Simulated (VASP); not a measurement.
# H2O on the (1 1 1) face of CdS, part 3 of 6

Aim: how strongly H2O binds to the (1 1 1) face of CdS, and how it shifts the vacuum level. The molecule starts over a hollow site, flat. The start is a cell from a database of measured crystal structures.

VASP 6.6.1, plane waves and PAW; the level of theory is named at each step.

So far. Step 2 (Relaxing the slab): The run ended after 8 ionic steps, 0.980 eV below its first step, once the forces on the free atoms met EDIFFG = -0.03. Step 3 (Vacuum level and density of states): The vacuum level lies 3.07 eV above the Fermi level at the upper face; the two faces differ by 3.42 eV, the step that the slab's dipole of -1.109 e·Å makes.

The database entry behind the starting cell differs from later determinations by our own check (0.1 to 0.3 % short, probably kX units), so it need not match the best structure at ambient conditions.

### 4. The free molecule

This step: PBE; plane waves and PAW (O, H) (VASP 6.6.1).

System of this step: H2O. The cell holds 3 atoms: 1 O and 2 H. Cell: a = 13.000 Å, b = 12.500 Å, c = 12.000 Å, α = 90.0°, β = 90.0°, γ = 90.0°. Vacuum lies along a, b and c.

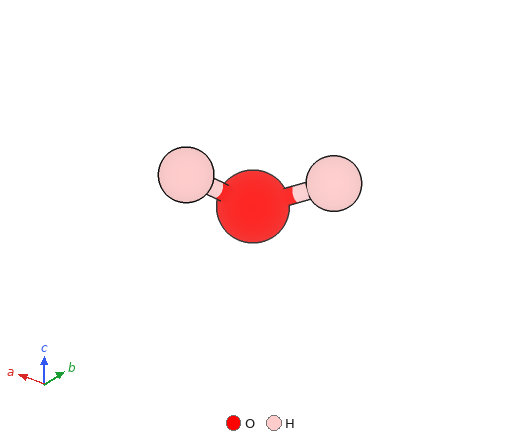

The cell of this step (oxygen red, hydrogen pink).

The adsorption energy needs the molecule on its own, relaxed in a large box with the same cutoff and functional.

File INCAR:

```
SYSTEM = H2O
PREC = Normal
ENCUT = 400
EDIFF = 1E-05
NELM = 120
ISMEAR = 0
SIGMA = 0.01
LREAL = Auto
ALGO = Fast
GGA = PE
NBANDS = 10
LORBIT = 11
LWAVE = .FALSE.
LCHARG = .FALSE.
NCORE = 4
IBRION = 2
NSW = 40
ISIF = 2
EDIFFG = -0.03
POTIM = 0.4
MAXMIX = 40
ISYM = 0
```

File POSCAR:

```
H2O
1.0
   13.0000000000      0.0000000000      0.0000000000
    0.0000000000     12.5000000000      0.0000000000
    0.0000000000      0.0000000000     12.0000000000
O H
1 2
Direct
    0.4756131400      0.4629547600      0.5000000000
    0.4486576900      0.5370452400      0.5000000000
    0.5513423100      0.4715352700      0.5000000000
```

File KPOINTS:

```
Automatic mesh
0
Gamma
1 1 1
0 0 0
```

The projector-augmented-wave data sets are O and H (PBE family, release 64).

Run with:

```sh
$ mpirun -np 4 vasp_gam
```

Output:

```text
[banner, memory and clock lines left out]
running    4 mpi-ranks, on    1 nodes
 distrk:  each k-point on    4 cores,    1 groups
 distr:  one band on    4 cores,    1 groups

 POSCAR found type information on POSCAR O H
 POSCAR found :  2 types and       3 ions
|                                                                             |
|               ----> ADVICE to this user running VASP <----                  |
|                                                                             |
|     You have a (more or less) 'small supercell' and for smaller cells       |
|     it is recommended to use the reciprocal-space projection scheme!        |
|     The real-space optimization is not efficient for small cells and it     |
|     is also less accurate ...                                               |
|     Therefore, set LREAL=.FALSE. in the INCAR file.                         |
|                                                                             |

 LDA part: xc-table for (Slater+PW92), standard interpolation
 POSCAR, INCAR and KPOINTS ok, starting setup
 FFT: planning ... GRIDC
 FFT: planning ... GRID_SOFT
 FFT: planning ... GRID
 WAVECAR not read
 entering main loop
       N       E                     dE             d eps       ncg     rms          rms(c)
DAV:   1     0.762997437839E+02    0.76300E+02   -0.12498E+03    28   0.254E+02
DAV:   2     0.139389146829E+02   -0.62361E+02   -0.62258E+02    36   0.682E+01
DAV:   3    -0.143720343181E+02   -0.28311E+02   -0.28298E+02    30   0.672E+01
DAV:   4    -0.161448963031E+02   -0.17729E+01   -0.17725E+01    24   0.188E+01
DAV:   5    -0.161583017113E+02   -0.13405E-01   -0.13405E-01    28   0.204E+00    0.771E+00
RMM:   6    -0.143110213495E+02    0.18473E+01   -0.59117E+00    20   0.149E+01    0.301E+00
RMM:   7    -0.142440862638E+02    0.66935E-01   -0.75902E-01    20   0.449E+00    0.205E+00
RMM:   8    -0.141845002417E+02    0.59586E-01   -0.13198E-01    20   0.245E+00    0.206E-01
RMM:   9    -0.141888479768E+02   -0.43477E-02   -0.50837E-02    21   0.901E-01    0.191E-01
RMM:  10    -0.141962825064E+02   -0.74345E-02   -0.57976E-03    20   0.470E-01    0.955E-02
RMM:  11    -0.141996418982E+02   -0.33594E-02   -0.32578E-03    20   0.352E-01    0.124E-01
RMM:  12    -0.142081941584E+02   -0.85523E-02   -0.28154E-02    20   0.883E-01    0.289E-01
RMM:  13    -0.142072212622E+02    0.97290E-03   -0.38470E-03    20   0.387E-01    0.162E-01
RMM:  14    -0.142075404036E+02   -0.31914E-03   -0.45552E-03    20   0.418E-01    0.349E-02
RMM:  15    -0.142087087976E+02   -0.11684E-02   -0.14576E-03    20   0.223E-01    0.553E-02
RMM:  16    -0.142090464106E+02   -0.33761E-03   -0.24449E-04    19   0.914E-02    0.583E-02
RMM:  17    -0.142091975879E+02   -0.15118E-03   -0.43809E-04    20   0.132E-01    0.990E-03
RMM:  18    -0.142092410114E+02   -0.43423E-04   -0.69880E-05    21   0.527E-02    0.111E-02
RMM:  19    -0.142092878000E+02   -0.46789E-04   -0.60102E-06    16   0.161E-02    0.445E-03
RMM:  20    -0.142093082859E+02   -0.20486E-04   -0.16383E-06    16   0.740E-03    0.676E-03
RMM:  21    -0.142093201810E+02   -0.11895E-04   -0.18801E-06    16   0.842E-03    0.328E-03
RMM:  22    -0.142093219730E+02   -0.17920E-05   -0.46978E-06    16   0.133E-02
   1 F= -.14209322E+02 E0= -.14209322E+02  d E =-.142093E+02
 curvature:   0.00 expect dE= 0.000E+00 dE for cont linesearch  0.000E+00
 trial: gam= 0.00000 g(F)=  0.791E-01 g(S)=  0.000E+00 ort = 0.000E+00 (trialstep = 0.100E+01)
 search vector abs. value=  0.791E-01
 bond charge predicted
       N       E                     dE             d eps       ncg     rms          rms(c)
DAV:   1    -0.141780776978E+02    0.31242E-01   -0.88306E+00    20   0.244E+01    0.109E+00
RMM:   2    -0.141662903959E+02    0.11787E-01   -0.11830E-01    20   0.273E+00    0.819E-01
RMM:   3    -0.141585152037E+02    0.77752E-02   -0.36531E-02    20   0.140E+00    0.364E-01
RMM:   4    -0.141724451868E+02   -0.13930E-01   -0.11431E-02    20   0.811E-01    0.638E-01
RMM:   5    -0.141651062478E+02    0.73389E-02   -0.64438E-03    20   0.508E-01    0.401E-01
RMM:   6    -0.141630538651E+02    0.20524E-02   -0.22519E-02    20   0.876E-01    0.453E-02
RMM:   7    -0.141635093637E+02   -0.45550E-03   -0.35385E-03    21   0.327E-01    0.559E-02
RMM:   8    -0.141636112915E+02   -0.10193E-03   -0.50210E-04    21   0.112E-01    0.694E-02
RMM:   9    -0.141635420040E+02    0.69287E-04   -0.10449E-03    20   0.193E-01    0.178E-02
RMM:  10    -0.141635858181E+02   -0.43814E-04   -0.60586E-05    19   0.488E-02    0.782E-03
RMM:  11    -0.141636282722E+02   -0.42454E-04   -0.99187E-06    16   0.174E-02    0.390E-03
RMM:  12    -0.141636362113E+02   -0.79390E-05   -0.63642E-06    16   0.158E-02
   2 F= -.14163636E+02 E0= -.14163636E+02  d E =0.456858E-01
[...]
3 F= -.14222854E+02 E0= -.14222854E+02  d E =-.135316E-01
[...]
4 F= -.14222842E+02 E0= -.14222842E+02  d E =-.135197E-01
[...]
5 F= -.14223320E+02 E0= -.14223320E+02  d E =-.478653E-03
 trial-energy change:   -0.000479  1 .order   -0.000487   -0.000635   -0.000338
 step:   1.8517(harm=  1.8517)  dis= 0.00612  next Energy=   -14.223521 (dE=-0.679E-03)
 bond charge predicted
       N       E                     dE             d eps       ncg     rms          rms(c)
DAV:   1    -0.142234626724E+02   -0.14139E-03   -0.31142E-02    22   0.154E+00    0.418E-02
RMM:   2    -0.142234920758E+02   -0.29403E-04   -0.20994E-04    20   0.125E-01    0.288E-02
RMM:   3    -0.142234841770E+02    0.78988E-05   -0.62253E-05    20   0.551E-02
   6 F= -.14223484E+02 E0= -.14223484E+02  d E =-.642470E-03
 curvature:  -0.92 expect dE=-0.323E-04 dE for cont linesearch -0.517E-05
 trial: gam= 0.00000 g(F)=  0.352E-04 g(S)=  0.000E+00 ort =-0.640E-04 (trialstep = 0.106E+01)
 search vector abs. value=  0.352E-04
 reached required accuracy - stopping structural energy minimisation
```

Wall time 37 s (4 MPI ranks of AMD EPYC 7R43, shared host); peak memory 0.87 GiB.

From OUTCAR (step 4):

```text
 Found      1 irreducible k-points:

   k-points           NKPTS =      1   k-points in BZ     NKDIM =      1   number of bands    NBANDS=     10

   dimension x,y,z NGX =    64 NGY =   64 NGZ =   60
   dimension x,y,z NGXF=   128 NGYF=  128 NGZF=  120

   ENCUT  =  400.0 eV  29.40 Ry    5.42 a.u.  21.20 20.38 19.57*2*pi/ulx,y,z

   NELECT =       8.0000    total number of electrons

 E-fermi :  -7.0991

 k-point     1 :       0.0000    0.0000    0.0000
  band No.  band energies     occupation
      1     -25.2474      2.00000
      2     -13.0402      2.00000
      3      -9.2240      2.00000
      4      -7.1578      2.00000
      5      -0.9658      0.00000
      6       0.1886      0.00000
      7       0.4586      0.00000
      8       0.7260      0.00000
      9       0.7832      0.00000
    ...

  Total       -0.8016466     -0.8099815     -0.8991746     -0.0334767      0.0000016     -0.0000030
  in kB       -0.6586564     -0.6655046     -0.7387883     -0.0275055      0.0000013     -0.0000025
  external PRESSURE =      -0.6876498 kB  Pullay stress =       0.0000000 kB

  energy-cutoff  :      400.00
  volume of cell :     1950.00
      direct lattice vectors                 reciprocal lattice vectors
    13.000000000  0.000000000  0.000000000     0.076923077  0.000000000  0.000000000
     0.000000000 12.500000000  0.000000000     0.000000000  0.080000000  0.000000000
     0.000000000  0.000000000 12.000000000     0.000000000  0.000000000  0.083333333

 POSITION                                       TOTAL-FORCE (eV/Angst)
 -----------------------------------------------------------------------------------
      6.18630      5.79263      6.00000         0.022301      0.006778      0.000003
      5.84294      6.70287      6.00000        -0.006992      0.002186     -0.000001
      7.15374      5.89870      6.00000        -0.015308     -0.008964     -0.000001
 -----------------------------------------------------------------------------------
    total drift:                                0.006749      0.008009      0.000003

  FREE ENERGIE OF THE ION-ELECTRON SYSTEM (eV)
  ---------------------------------------------------
  free  energy   TOTEN  =       -14.2234841770 eV

  energy  without entropy=      -14.2234841770  energy(sigma->0) =      -14.22348418

 total charge
# of ion       s       p       d       tot
------------------------------------------
    1        1.592   3.614   0.000   5.205
    2        0.627   0.114   0.000   0.741
    3        0.627   0.114   0.000   0.741
--------------------------------------------------
tot          2.846   3.841   0.000   6.687

[... 1 part as in an earlier step ...]

[... 3 further parts left out ...]
```

CONTCAR:

```
H2O
   1.00000000000000
    13.0000000000000000    0.0000000000000000    0.0000000000000000
     0.0000000000000000   12.5000000000000000    0.0000000000000000
     0.0000000000000000    0.0000000000000000   12.0000000000000000
  O               H
     1     2
Direct
     0.4758689506083609    0.4634100535023271    0.5000000146802164
     0.4494568381877604    0.5362293314659391    0.4999999928437171
     0.5502873512038788    0.4718958850317307    0.4999999924760664
```

Step by step:

| step | energy less that of the first step (eV) | largest force (eV/Å) |
| --- | --- | --- |
| 1 | 0.0000 | 0.8819 |
| 2 | 0.0457 | 2.2622 |
| 3 | -0.0135 | 0.0878 |
| 4 | -0.0135 | 0.0904 |
| 5 | -0.0140 | 0.0526 |
| 6 | -0.0142 | 0.0233 |

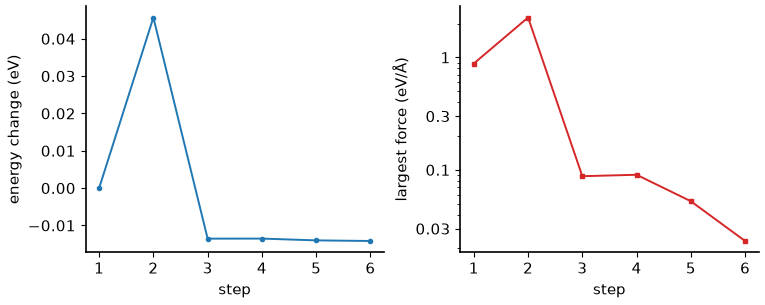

Energy and largest force along the relaxation.

The atoms that moved most (Å):

| atom | dx | dy | dz | length |
| --- | --- | --- | --- | --- |
| H2 | 0.010 | -0.010 | 0.000 | 0.015 |
| H3 | -0.014 | 0.005 | 0.000 | 0.014 |
| O1 | 0.003 | 0.006 | 0.000 | 0.007 |

The relaxed structure:

```xyz
3
Lattice="13.0000 0.0000 0.0000 0.0000 12.5000 0.0000 0.0000 0.0000 12.0000" Properties=species:S:1:pos:R:3
O     6.1863    5.7926    6.0000
H     5.8429    6.7029    6.0000
H     7.1537    5.8987    6.0000
```

This step gave:

```
electronic cycles                                     : 55
electrons                                             : 8
free energy (TOTEN)                                   : -14.22 eV
gap between the highest filled and lowest empty level : 6.192 eV
```

The run ended after 6 ionic steps, 0.014 eV below its first step, once the forces on the free atoms met EDIFFG = -0.03.

Energy at zero smearing: -14.22348 eV.

### 5. Relaxing the adsorbed molecule

This step: PBE; plane waves and PAW (S, Cd, O, H) (VASP 6.6.1).

System of this step: Cd8H2S8O. The cell holds 19 atoms: 8 S, 8 Cd, 1 O and 2 H. Cell: a = 8.231 Å, b = 8.231 Å, c = 22.200 Å, α = 90.0°, β = 90.0°, γ = 120.0°. It derives from CdS. H2O (flat) over a hollow site of the (1 1 1) slab of CdS, cut from the database cell. Vacuum lies along c.

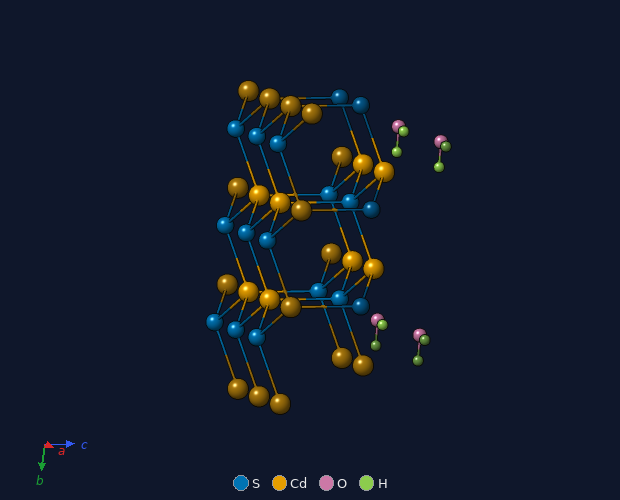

The cell of this step (sulfur blue, cadmium orange, oxygen pink, hydrogen green). Some periodic images of atoms are drawn too.

The molecule is set on the slab as cut, not on the relaxed one, and relaxes with the free layers. ISYM = 0 lifts the symmetry, but a start on a mirror plane can still stay on it.

File INCAR:

```
SYSTEM = Cd8H2S8O
PREC = Normal
ENCUT = 400
EDIFF = 1E-05
NELM = 120
ISMEAR = 0
SIGMA = 0.05
LREAL = Auto
ALGO = Fast
GGA = PE
NBANDS = 95
LORBIT = 11
LWAVE = .FALSE.
LCHARG = .FALSE.
NCORE = 4
IBRION = 2
NSW = 70
ISIF = 2
EDIFFG = -0.05
POTIM = 0.4
MAXMIX = 40
IDIPOL = 3
LDIPOL = .TRUE.
DIPOL = 0.5 0.5 0.489
ISYM = 0
```

File POSCAR:

```
Cd8H2S8O
1.0
    8.2307229330      0.0000000000      0.0000000000
   -4.1153614665      7.1280151515      0.0000000000
    0.0000000000      0.0000000000     22.2002232084
S Cd O H
8 8 1 2
Selective dynamics
Direct
    0.5000000000      0.0000000000      0.3680143200  F F F
    0.5000000000      0.5000000000      0.3680143200  F F F
    0.0000000000      0.0000000000      0.3680143200  F F F
    0.0000000000      0.5000000000      0.3680143200  F F F
    0.6666666700      0.8333333300      0.5193721900  T T T
    0.6666666700      0.3333333300      0.5193721900  T T T
    0.1666666700      0.8333333300      0.5193721900  T T T
    0.1666666700      0.3333333300      0.5193721900  T T T
    0.1666666700      0.8333333300      0.4058537900  F F F
    0.1666666700      0.3333333300      0.4058537900  F F F
    0.6666666700      0.8333333300      0.4058537900  F F F
    0.6666666700      0.3333333300      0.4058537900  F F F
    0.3333333300      0.6666666700      0.5572116600  T T T
    0.3333333300      0.1666666700      0.5572116600  T T T
    0.8333333300      0.6666666700      0.5572116600  T T T
    0.8333333300      0.1666666700      0.5572116600  T T T
    0.0000000000      0.0000000000      0.6319856800  T T T
    0.0223894300      0.1299283200      0.6319856800  T T T
    0.1271338800      0.0150471600      0.6319856800  T T T
```

File KPOINTS:

```
Automatic mesh
0
Gamma
2 2 1
0 0 0
```

The projector-augmented-wave data sets are S, Cd, O and H (PBE family, release 64).

Run with:

```sh
$ mpirun -np 4 vasp_std
```

Output:

```text
[banner, memory and clock lines left out]
running    4 mpi-ranks, on    1 nodes
[...]
LDA part: xc-table for (Slater+PW92), standard interpolation
 POSCAR, INCAR and KPOINTS ok, starting setup
[...]
entering main loop
       N       E                     dE             d eps       ncg     rms          rms(c)
DAV:   1     0.112719799352E+04    0.11272E+04   -0.51898E+04   768   0.102E+03
DAV:   2     0.711774922728E+02   -0.10560E+04   -0.10190E+04   955   0.280E+02
DAV:   3    -0.618168309178E+02   -0.13299E+03   -0.13181E+03   864   0.953E+01
DAV:   4    -0.667606603325E+02   -0.49438E+01   -0.49238E+01   880   0.189E+01
[...]
RMM:  22    -0.571120399501E+02   -0.30195E-04   -0.28799E-06   344   0.345E-03    0.565E-03
RMM:  23    -0.571120570558E+02   -0.17106E-04   -0.21379E-06   340   0.304E-03    0.957E-04
RMM:  24    -0.571120599271E+02   -0.28713E-05   -0.53172E-07   205   0.205E-03
   1 F= -.57112060E+02 E0= -.57102306E+02  d E =-.571121E+02
[... from here on, the cycles between the ionic steps are left out ...]
   2 F= -.57457233E+02 E0= -.57447608E+02  d E =-.345173E+00
   6 F= -.58151293E+02 E0= -.58141670E+02  d E =-.645740E-01
  11 F= -.58353116E+02 E0= -.58343616E+02  d E =-.721600E-01
  16 F= -.58455417E+02 E0= -.58447168E+02  d E =-.200822E-01
  21 F= -.58513651E+02 E0= -.58506542E+02  d E =-.215786E-01
  26 F= -.58595197E+02 E0= -.58588973E+02  d E =-.389631E-01
  31 F= -.58704761E+02 E0= -.58702503E+02  d E =-.883144E-01
  36 F= -.58823939E+02 E0= -.58823928E+02  d E =-.460415E-01
  41 F= -.58916309E+02 E0= -.58916306E+02  d E =-.151655E-01
  46 F= -.58971919E+02 E0= -.58971919E+02  d E =-.526989E-01
  51 F= -.59049489E+02 E0= -.59049489E+02  d E =-.282778E-01
  56 F= -.59105448E+02 E0= -.59105448E+02  d E =-.557197E-02
  61 F= -.59131408E+02 E0= -.59131408E+02  d E =-.915068E-02
  66 F= -.59148659E+02 E0= -.59148659E+02  d E =-.105266E-01
  69 F= -.59152784E+02 E0= -.59152784E+02  d E =-.172263E-02
  70 F= -.59157255E+02 E0= -.59157255E+02  d E =-.619347E-02
[...]
opt :   0.4929  next Energy=   -59.163328 (dE=-0.123E-01)
```

It took 53 min on 4 MPI ranks; peak memory 1 GiB.

Parts of OUTCAR (step 5):

```text
 dipolmoment           0.000000      0.000000     -0.491661 electrons x Angstroem

 k-point     1 :       0.0000    0.0000    0.0000
  band No.  band energies     occupation
    ...
     72      -4.1599      2.00000
     73      -4.0987      2.00000
     74      -4.0785      2.00000
     75      -3.2600      2.00000
     76      -3.2533      2.00000
     77      -2.6634      0.00000
     78      -1.7911      0.00000
     79      -1.2292      0.00000
     80      -1.1103      0.00000
     81      -0.8153      0.00000
    ...

  Total        4.9736453      2.1610834     -4.6980895     -0.4655026     -0.1827822      0.0784788
  in kB        6.1181689      2.6583868     -5.7792028     -0.5726229     -0.2248436      0.0965382
  external PRESSURE =       0.9991176 kB  Pullay stress =       0.0000000 kB

 POSITION                                       TOTAL-FORCE (eV/Angst)
 -----------------------------------------------------------------------------------
      4.11536      0.00000      8.17000        -0.113541      0.149362      0.578717
      2.05768      3.56401      8.17000        -0.055759     -0.252933      0.665800
      0.00000      0.00000      8.17000         0.102034      0.159060      0.619623
     -2.05768      3.56401      8.17000         0.060851     -0.090429      0.737979
      1.96015      5.97704     11.65163        -0.005989      0.021747      0.034381
      4.03481      2.50662     12.27333        -0.035102     -0.001000      0.090135
     -2.01840      6.15770     12.08554        -0.023589      0.052670     -0.120055
      0.02449      2.27912     12.45663        -0.007131      0.112680      0.001276
     -2.05768      5.94001      9.01004        -0.002258     -0.066811     -0.407273
      0.00000      2.37601      9.01004        -0.145171      0.007416     -0.799965
      2.05768      5.94001      9.01004         0.021446     -0.005837     -0.478301
      4.11536      2.37601      9.01004         0.147470      0.060384     -0.597415
     -0.10677      4.67458     12.05300         0.071976     -0.010995     -0.063545
      2.05406      1.42169     11.20920        -0.039513     -0.034868     -0.202076
[...]
-----------------------------------------------------------------------------------
    total drift:                               -0.010185     -0.015215      0.093411

  FREE ENERGIE OF THE ION-ELECTRON SYSTEM (eV)
  ---------------------------------------------------
  free  energy   TOTEN  =       -59.1572550097 eV

  energy  without entropy=      -59.1572550097  energy(sigma->0) =      -59.15725501

 vacuum level on the upper side and lower side of the slab         1.610         3.164

[... 3 parts as in an earlier step ...]

[... 11 further parts left out ...]
[key lines of the parts left out:]
E-fermi :  -3.0010
```

The steps of the relaxation (22 of 70):

| step | energy less that of the first step (eV) |
| --- | --- |
| 1 | 0.0000 |
| 4 | -0.9712 |
| 8 | -1.1604 |
| 11 | -1.2411 |
| 14 | -1.3022 |
| 17 | -1.3777 |
| 21 | -1.4016 |
| 24 | -1.4442 |
| 27 | -1.5044 |
| 31 | -1.5927 |
| 34 | -1.6658 |
| 37 | -1.7349 |
| 40 | -1.7891 |
| 44 | -1.8556 |
| 47 | -1.8787 |
| 50 | -1.9533 |
| 54 | -1.9864 |
| 57 | -2.0055 |
| 60 | -2.0128 |
| 63 | -2.0261 |
| 67 | -2.0381 |
| 70 | -2.0452 |

The atoms that moved most (Å):

| atom | dx | dy | dz | length |
| --- | --- | --- | --- | --- |
| Cd14 | -0.004 | 0.234 | -1.161 | 1.184 |
| S8 | 0.024 | -0.097 | 0.926 | 0.932 |
| S6 | -0.081 | 0.131 | 0.743 | 0.759 |
| Cd16 | -0.077 | 0.131 | -0.636 | 0.654 |
| O17 | 0.068 | -0.184 | 0.584 | 0.616 |
| S7 | 0.039 | 0.218 | 0.555 | 0.598 |
| H19 | 0.045 | -0.350 | 0.397 | 0.532 |
| H18 | 0.213 | -0.196 | 0.253 | 0.384 |

Final coordinates:

```xyz
19
Lattice="8.2307 0.0000 0.0000 -4.1154 7.1280 0.0000 0.0000 0.0000 22.2002" Properties=species:S:1:pos:R:3
S     4.1154    0.0000    8.1700
S     2.0577    3.5640    8.1700
S     0.0000    0.0000    8.1700
S    -2.0577    3.5640    8.1700
S     1.9602    5.9770   11.6516
S     4.0348    2.5066   12.2733
S    -2.0184    6.1577   12.0855
S     0.0245    2.2791   12.4566
Cd   -2.0577    5.9400    9.0100
Cd    0.0000    2.3760    9.0100
Cd    2.0577    5.9400    9.0100
Cd    4.1154    2.3760    9.0100
Cd   -0.1068    4.6746   12.0530
Cd    2.0541    1.4217   11.2092
Cd    4.0917    4.9690   12.3432
Cd    6.0960    1.3192   11.7345
O     0.0681   -0.1837   14.6146
H    -0.1379    0.7305   14.2830
H     1.0299   -0.2431   14.4277
```

The run used up its steps with a largest force of 0.52 eV/Å at its last finished step, so it is continued.

(Continued in part 4 of 6.)

[Lines on the potential files, build, host, timing and source positions are cut from VASP's logs without a mark.]

[Logs are printed without paths, hosts, clocks, repeated set-up lines and the standing remarks that a program may print on its own settings, such as how far it seeks lower states.]

[Hosts, paths, dates, database ids (printed as entryN), source tags and the programs' standing remarks are cut or masked in the printed files.]

[Runs that stopped without an error message from VASP are left out.]

[In band tables of VASP the shares of atoms and orbitals are scaled to a sum of 1 inside the atoms' spheres.]
